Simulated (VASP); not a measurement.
# Counting the atoms in a cell of NiSi₂

NiSi₂ in the cubic space group Fm3̄m, a = 5.378 Å. This is the relaxed structure, by PBEsol in VASP.

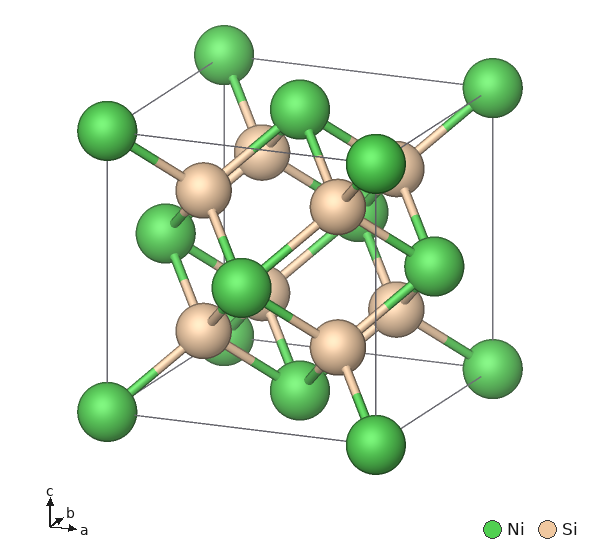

The picture shows more atoms than one cell owns: a corner is shared by eight cells, an edge by four and a face by two. That gives:

| element | place | drawn | share of each | atoms |
| --- | --- | --- | --- | --- |
| Ni | at a corner | 8 | 1/8 | 1 |
| Ni | on a face | 6 | 1/2 | 3 |
| Si | inside | 8 | 1 | 8 |

So the cell holds 4 Ni and 8 Si, which is four formula units of NiSi₂.

Its volume is 155.51 Å³ and the atoms in it weigh 459.45 u, so the density is 459.45 × 1.6605 / 155.51 = 4.91 g/cm³.

Run time: 44 s on 8 MPI ranks of AMD EPYC 9R45 (Zen 5), shared host (VASP, cell relaxation, PBEsol, spin-polarised, Si2Ni, 6 atoms, k-mesh 10×10×10, cutoff 270 eV).
